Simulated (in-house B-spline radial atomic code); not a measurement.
System: the He⁺ ion, configuration 1s1 (high spin). All runs are non-relativistic, spin-polarised and spherical, computed with an in-house B-spline radial code. Wanted, and plotted below: the eigenvalue (eV) of the 1s up orbital by 10 methods.

The deepest is BHandHLYP (−48.13) and the shallowest TPSSh (−43.88), a spread of 4.24 eV. In order (eV): BHandHLYP (−48.13), M06-2X (−47.76), wB97X (−47.47), CAM-B3LYP (−46.44), r2SCAN0 (−46.01), PBE0 (−45.17), HSE06 (−44.76), B97-1 (−44.66), B3LYP (−44.51), TPSSh (−43.88).

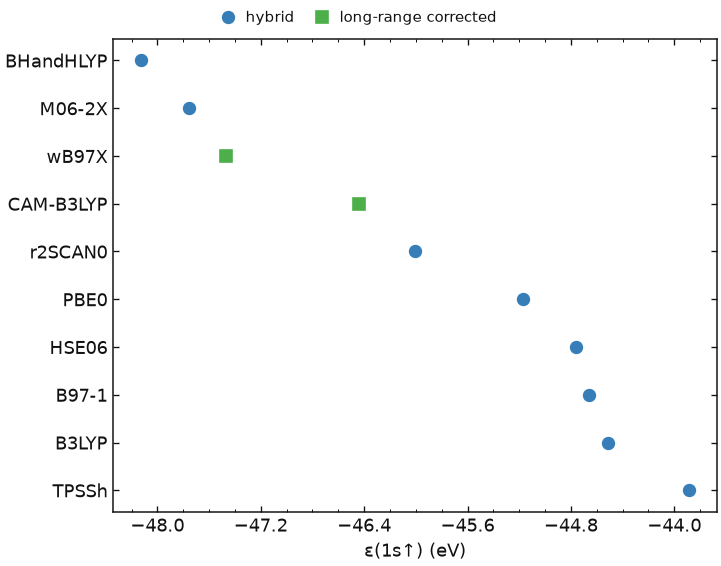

Cost: 10 timed runs behind this took 0.02 to 0.4 s of wall time each (median 0.03 s), on one thread (processor not recorded).
